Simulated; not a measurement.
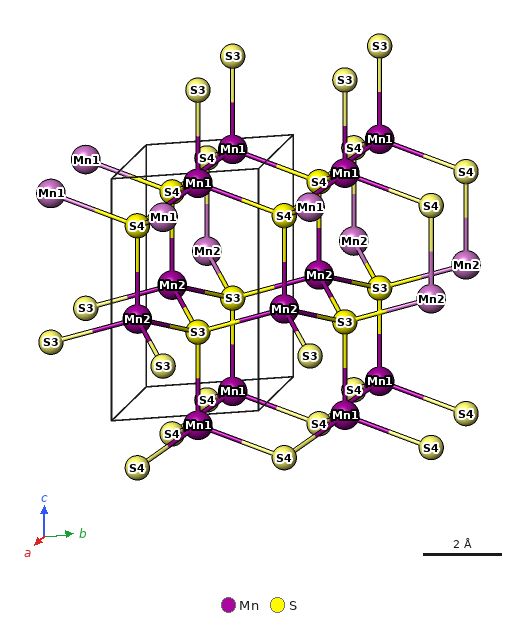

Fig. 1: The structure as given in the input (ball-and-stick view of the cell of the calculation, repeated 2 × 2 × 1, seen slightly off an axis; neighbours outside the cell are drawn fainter; atoms are numbered from 1 in the order of the input).

**Run report: MnS, geometry relaxation (part 1 of 2)**

- system: MnS (P6₃mc, 4 atoms in the cell)
- method: DFT, PBE, plane waves, PAW, Ueff = 3.9 eV on Mn d, spin-polarised

The structure derives from an entry of the Crystallography Open Database. Figures and captions count atoms from 1; the log counts them from 0 in places.

**Output**
```
Warning: basis.ecutwfc = 300 eV is below the records' recommended 420 eV, and the density's cutoff is lower with it unless basis.ecutrho_ratio is high enough to keep the records' density cutoff: compare with a run at a higher cutoff
Warning: basis.ecutrho_ratio = 4 (ecutrho = 1200 eV) is below the records' recommended 1680 eV
Warning: checkpoint.read: spin seed differs: saved ec351103a324…, current 3ed8613db222…; the loaded state replaces the seed-built initial guess (but the starting_ns of a DFT+U solve that opens without the state's occupation matrices), so the run may converge into the producing seed's basin, or, where the symmetry group that follows from this deck's starting moments and starting_ns does not hold the saved magnetisation, lose that magnetisation at its first build. Where atoms have moved since the state was saved, this difference can also decide whether moments are moved with them. A self-consistent run of this deck without the state starts from its starting moments and, under a DFT+U term, its starting_ns
Mn: projections on atomic orbitals take those of the free atom [Ne] 3s2 3p6 3d5 4s2, of charge +0.00 (hamiltonian.pseudopotentials.projection_atoms); the dataset's partial waves leave at most 9.0e-7 of an orbital's norm unspanned inside its sphere
S: projections on atomic orbitals take those of the free atom [Ne] 3s2 3p4, of charge +0.00 (hamiltonian.pseudopotentials.projection_atoms); the dataset's partial waves leave at most 1.6e-7 of an orbital's norm unspanned inside its sphere
Engine: dft, aarch64-unknown-linux-gnu
Pseudopotentials: kind: paw
Pseudopotential: Mn, paw, valence charge 15, recommended cutoff 420 eV (normal), Mn.paw
Pseudopotential: S, paw, valence charge 6, recommended cutoff 420 eV (normal), S.paw
Functional definition: PBE
  parameter kappa = 0.804
  parameter beta = 0.06672455060314922
  exchange = pbe_x(kappa = kappa, mu = beta*pi^2/3)
  correlation = pbe_c(beta = beta)
Crystal: 4 atoms, lattice volume = 88.058 Å³
Basis set: ecut = 300 eV, 1087 PW (Γ), exchange–correlation on 48×48×80 points (8 copies of the dense FFT grid, shifted against one another)
Bands: 31, of which v1, the nominal top of the filled ones, is band 21 counted from 1 (20 counted from 0)
Symmetry: 12 space group operations
Space group: P63mc (ITA 186), of the structure as read, at distance tolerance 4.4e-5 Å
Magnetic group: BNS 186.203 (UNI 1433), of the structure as read, at distance tolerance 4.4e-5 Å
k-points: 21 of 144 (time reversal used)
Non-local potential: Mn, projectors of the file, l = 0: 3, l = 1: 2, l = 2: 3, l = 3: 1
Non-local potential: S, projectors of the file, l = 0: 2, l = 1: 2, l = 2: 2
PAW form: soft (Blöchl's): semilocal exchange-correlation on the pseudo side does not see the compensation charge
PAW one-centre angular grid: Mn, 590 points (default); XC on 64 Gauss nodes
PAW one-centre angular grid: S, 110 points (default); XC on 64 Gauss nodes
Initial density: read from a saved state, or passed on in memory by an earlier SCF of this step, an earlier step, the calling program or the single point that the run made first
Starting moments: Σ|m| = 9.56 μB on 2 of 4 sites; this step starts from the density that it was given
Initial wavefunctions: pseudopotential atomic-orbital guess
Functional: x = pbe(κ = 0.804, μ = 0.2195149727645171), c = pbe(β = 0.06672455060314922)
iter 1 solved again at ethr=1.26e-7 eV; its pass at ethr=3.10e-3 eV (dr2=5.31e-5 eV) is discarded
SCF iter   1: F=—  HF=-9602.087902 eV  |F-HF|=—  |Δ(HF+E_count)|=         —  Δρ=4.85e-6 (↑4.85e-6 ↓4.00e-6)  dr2=5.83e-8  dr2_m=3.63e-9  M=10.000 μB ∫|m|=10.000 μB  β_m=0.30  ethr=1.26e-7  ⟨swp⟩=3.0  Hψ=8560  notcnv=0
preconditioner: auto → Resta (q_TF=auto, 2.412 Å⁻¹)  ε∞=5.3  [insulator: Δε(μ)=1.411 eV  Ē_g=9.764 eV  σ=0.050 eV  W_gap=1.00  n_scr=22 (ndim 8)  ℏωp=20.2 eV  f_vac=0.055  D(μ)=0.00/eV (n_scr^D=0)  ε∞_Penn≈5.3]
spin=Collinear: Resta preconditioning applied to the charge; magnetization (m = ρ↑ − ρ↓) channel mixes plain (no charge-response kernel on spin).
SCF iter   2: F=-9602.087902 eV  HF=-9602.087902 eV  |F-HF|=6.70e-8  |Δ(HF+E_count)|=   3.76e-8  Δρ=3.30e-6 (↑3.30e-6 ↓3.12e-6)  dr2=3.71e-8  dr2_m=1.95e-9  M=10.000 μB ∫|m|=10.000 μB  ethr=1.39e-10  ⟨swp⟩=5.9  Hψ=4627  notcnv=0
SCF 1 converged in 2 iterations: F = -9602.087902 eV  dr2 = 3.71e-8
  greatest PAW one-centre occupation: 1.003 electrons in one spin orbital (limit 2), on the Mn atom at site 1 (counted from 0), in its partial waves of l = 1
relax step   1: F+E_penalty+E_count = -9602.08790222 eV  Δ(F+E_penalty+E_count) = +0.000e0 eV  max|allowed force component| = 2.469e-1 eV/Å  Δτ_max = 0.0000 Å  P = +5.146 GPa  Ω = 88.058 Å³  fix = [volume]  reactions: volume +5.146 GPa  (2 SCF iters, dr2 threshold 1.00e-7 eV, accepted)
Initial density: handed on by an earlier stage of this run
Initial wavefunctions: those handed on with the density
iter 1 solved again at ethr=1.98e-6 eV; its pass at ethr=3.10e-3 eV (dr2=8.31e-4 eV) is discarded
SCF iter   1: F=—  HF=-9602.096959 eV  |F-HF|=—  |Δ(HF+E_count)|=         —  Δρ=6.21e-4 (↑4.76e-4 ↓6.21e-4)  dr2=8.49e-4  dr2_m=1.08e-4  M=10.000 μB ∫|m|=10.000 μB  β_m=0.30  ethr=1.98e-6  ⟨swp⟩=1.6  Hψ=6267  notcnv=0
preconditioner: auto → Resta (q_TF=auto, 2.412 Å⁻¹)  ε∞=5.3  [insulator: Δε(μ)=1.422 eV  Ē_g=9.763 eV  σ=0.050 eV  W_gap=1.00  n_scr=22 (ndim 8)  ℏωp=20.2 eV  f_vac=0.057  D(μ)=0.00/eV (n_scr^D=0)  ε∞_Penn≈5.3]
spin=Collinear: Resta preconditioning applied to the charge; magnetization (m = ρ↑ − ρ↓) channel mixes plain (no charge-response kernel on spin).
SCF iter   2: F=—  HF=-9602.096853 eV  |F-HF|=—  |Δ(HF+E_count)|=   1.06e-4  Δρ=4.35e-4 (↑3.37e-4 ↓4.35e-4)  dr2=4.19e-4  dr2_m=5.66e-5  M=10.000 μB ∫|m|=10.000 μB  β_m=0.65  ethr=1.98e-6  ⟨swp⟩=1.0  Hψ=1302  notcnv=0
SCF iter   3: F=—  HF=-9602.096773 eV  |F-HF|=—  |Δ(HF+E_count)|=   8.07e-5  Δρ=6.74e-5 (↑4.03e-5 ↓6.74e-5)  dr2=4.67e-6  dr2_m=6.25e-7  M=10.000 μB ∫|m|=10.000 μB  β_m=0.79  ethr=9.97e-7  ⟨swp⟩=2.1  Hψ=1838  notcnv=0
SCF iter   4: F=—  HF=-9602.096788 eV  |F-HF|=—  |Δ(HF+E_count)|=   1.54e-5  Δρ=9.33e-6 (↑9.33e-6 ↓8.66e-6)  dr2=1.65e-7  dr2_m=1.34e-8  M=10.000 μB ∫|m|=10.000 μB  β_m=0.85  ethr=9.52e-10  ⟨swp⟩=6.2  Hψ=5585  notcnv=0
SCF iter   5: F=-9602.096788 eV  HF=-9602.096788 eV  |F-HF|=1.44e-8  |Δ(HF+E_count)|=   1.17e-7  Δρ=5.80e-6 (↑5.80e-6 ↓3.19e-6)  dr2=4.66e-8  dr2_m=3.18e-9  M=10.000 μB ∫|m|=10.000 μB  ethr=3.92e-10  ⟨swp⟩=2.0  Hψ=3681  notcnv=0
SCF 2 converged in 5 iterations: F = -9602.096788 eV  dr2 = 4.66e-8
  greatest PAW one-centre occupation: 1.003 electrons in one spin orbital (limit 2), on the Mn atom at site 0 (counted from 0), in its partial waves of l = 1
relax step   2: F+E_penalty+E_count = -9602.09678810 eV  Δ(F+E_penalty+E_count) = -8.886e-3 eV  max|allowed force component| = 1.105e-1 eV/Å  Δτ_max = 0.0056 Å  P = +5.077 GPa  Ω = 88.058 Å³  energy of the carried Pulay correction = +9.323e-16 eV  fix = [volume]  reactions: volume +5.077 GPa  (5 SCF iters, dr2 threshold 4.00e-7 eV, accepted)
iter 1 solved again at ethr=2.41e-6 eV; its pass at ethr=3.10e-3 eV (dr2=1.01e-3 eV) is discarded
SCF iter   1: F=—  HF=-9602.099141 eV  |F-HF|=—  |Δ(HF+E_count)|=         —  Δρ=9.69e-4 (↑5.98e-4 ↓9.69e-4)  dr2=1.01e-3  dr2_m=2.53e-4  M=10.000 μB ∫|m|=10.000 μB  β_m=0.30  ethr=2.41e-6  ⟨swp⟩=2.3  Hψ=5584  notcnv=0
preconditioner: auto → Resta (q_TF=auto, 2.412 Å⁻¹)  ε∞=5.3  [insulator: Δε(μ)=1.420 eV  Ē_g=9.764 eV  σ=0.050 eV  W_gap=1.00  n_scr=22 (ndim 8)  ℏωp=20.2 eV  f_vac=0.055  D(μ)=0.00/eV (n_scr^D=0)  ε∞_Penn≈5.3]
spin=Collinear: Resta preconditioning applied to the charge; magnetization (m = ρ↑ − ρ↓) channel mixes plain (no charge-response kernel on spin).
SCF iter   2: F=—  HF=-9602.099131 eV  |F-HF|=—  |Δ(HF+E_count)|=   9.60e-6  Δρ=6.56e-4 (↑4.17e-4 ↓6.56e-4)  dr2=4.70e-4  dr2_m=1.26e-4  M=10.000 μB ∫|m|=10.000 μB  β_m=0.61  ethr=2.40e-6  ⟨swp⟩=1.0  Hψ=1302  notcnv=0
SCF iter   3: F=—  HF=-9602.099196 eV  |F-HF|=—  |Δ(HF+E_count)|=   6.52e-5  Δρ=9.21e-5 (↑6.21e-5 ↓9.21e-5)  dr2=8.30e-6  dr2_m=9.96e-7  M=10.000 μB ∫|m|=10.000 μB  β_m=0.79  ethr=1.12e-6  ⟨swp⟩=2.4  Hψ=1956  notcnv=0
SCF iter   4: F=—  HF=-9602.099207 eV  |F-HF|=—  |Δ(HF+E_count)|=   1.08e-5  Δρ=1.89e-5 (↑1.89e-5 ↓1.53e-5)  dr2=6.88e-7  dr2_m=3.98e-8  M=10.000 μB ∫|m|=10.000 μB  β_m=0.81  ethr=1.98e-8  ⟨swp⟩=2.2  Hψ=2091  notcnv=0
SCF iter   5: F=-9602.099207 eV  HF=-9602.099207 eV  |F-HF|=4.25e-8  |Δ(HF+E_count)|=   2.59e-7  Δρ=1.12e-5 (↑1.12e-5 ↓5.88e-6)  dr2=1.92e-7  dr2_m=1.21e-8  M=10.000 μB ∫|m|=10.000 μB  ethr=9.52e-10  ⟨swp⟩=5.1  Hψ=5019  notcnv=0
SCF 3 converged in 5 iterations: F = -9602.099207 eV  dr2 = 1.92e-7
relax step   3: F+E_penalty+E_count = -9602.09920739 eV  Δ(F+E_penalty+E_count) = -2.419e-3 eV  max|allowed force component| = 8.459e-3 eV/Å  Δτ_max = 0.0108 Å  P = +5.084 GPa  Ω = 88.058 Å³  energy of the carried Pulay correction = -4.662e-16 eV  fix = [volume]  reactions: volume +5.084 GPa  (5 SCF iters, dr2 threshold 4.00e-7 eV, accepted)
Initial wavefunctions: pseudopotential atomic-orbital guess (no wavefunctions were taken with the density)
iter 1 solved again at ethr=1.32e-7 eV; its pass at ethr=3.10e-3 eV (dr2=5.54e-5 eV) is discarded
SCF iter   1: F=—  HF=-9602.097931 eV  |F-HF|=—  |Δ(HF+E_count)|=         —  Δρ=9.46e-5 (↑9.46e-5 ↓3.20e-5)  dr2=3.68e-6  dr2_m=9.28e-7  M=10.000 μB ∫|m|=10.000 μB  β_m=0.30  ethr=1.32e-7  ⟨swp⟩=3.0  Hψ=8567  notcnv=0
preconditioner: auto → Resta (q_TF=auto, 2.412 Å⁻¹)  ε∞=5.3  [insulator: Δε(μ)=1.421 eV  Ē_g=9.764 eV  σ=0.050 eV  W_gap=1.00  n_scr=22 (ndim 8)  ℏωp=20.2 eV  f_vac=0.055  D(μ)=0.00/eV (n_scr^D=0)  ε∞_Penn≈5.3]
spin=Collinear: Resta preconditioning applied to the charge; magnetization (m = ρ↑ − ρ↓) channel mixes plain (no charge-response kernel on spin).
SCF iter   2: F=—  HF=-9602.097929 eV  |F-HF|=—  |Δ(HF+E_count)|=   2.71e-6  Δρ=6.81e-5 (↑6.81e-5 ↓2.32e-5)  dr2=1.95e-6  dr2_m=4.75e-7  M=10.000 μB ∫|m|=10.000 μB  β_m=0.65  ethr=8.77e-9  ⟨swp⟩=1.0  Hψ=1302  notcnv=0
SCF iter   3: F=—  HF=-9602.097929 eV  |F-HF|=—  |Δ(HF+E_count)|=   5.08e-7  Δρ=2.30e-6 (↑2.30e-6 ↓1.70e-6)  dr2=7.84e-9  dr2_m=7.20e-10  M=10.000 μB ∫|m|=10.000 μB  β_m=0.71  ethr=4.64e-9  ⟨swp⟩=2.0  Hψ=1851  notcnv=0
SCF iter   4: F=-9602.097929 eV  HF=-9602.097929 eV  |F-HF|=2.77e-9  |Δ(HF+E_count)|=   9.34e-9  Δρ=8.87e-7 (↑8.87e-7 ↓7.93e-7)  dr2=2.16e-9  dr2_m=8.03e-11  M=10.000 μB ∫|m|=10.000 μB  ethr=6.10e-12  ⟨swp⟩=4.7  Hψ=4253  notcnv=0
SCF 4 converged in 4 iterations: F = -9602.097929 eV  dr2 = 2.16e-9
relax step   4: F+E_penalty+E_count = -9602.09792910 eV  Δ(F+E_penalty+E_count) = +1.278e-3 eV  max|allowed force component| = 6.916e-3 eV/Å  Δτ_max = 0.0000 Å  P = +5.081 GPa  Ω = 88.058 Å³  fix = [volume]  reactions: volume +5.081 GPa  stress off target by 5.75e-2 GPa on what of the cell is left free  SCF on the basis re-selected at this cell (its energy is not comparable with the rows above)  (4 SCF iters)
```

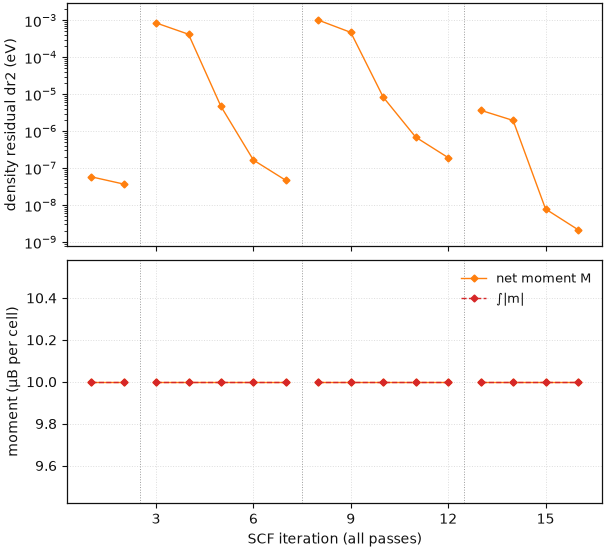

Fig. 2: Convergence of the self-consistent field: density residual dr2 and magnetic moment against the SCF iteration. The dotted lines part the SCF passes of the relaxation: geometry steps, rejected trials and re-solves on a re-selected basis. The passes take 2, 5, 5 and 4 iterations. The net moment stays at 10.0 μB per cell.

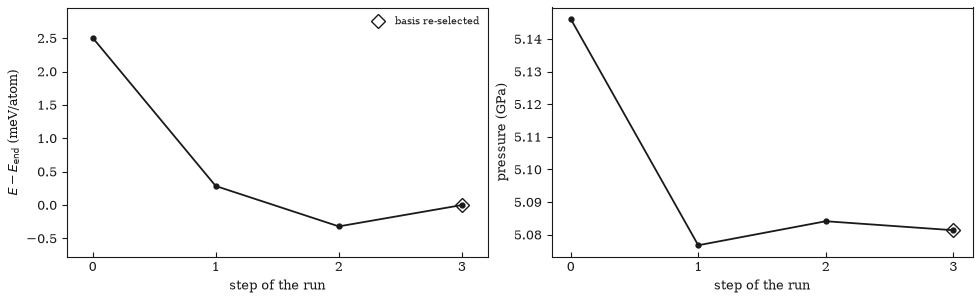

Fig. 3: Progress of the relaxation, step by step (the first geometry is step 0 here and step 1 in the log).

Run time: the run behind this (4 atoms in its input) took 21 s on one thread of Arm Neoverse V2, with a peak memory of 0.35 GiB. The command was `dft run input.yaml --threads 1 --pin off --max-ram 2560MiB --backend cpu --events-out ev --progress --plain --runs-dir out`. The host was shared, so the time is rough. The program was a development build.
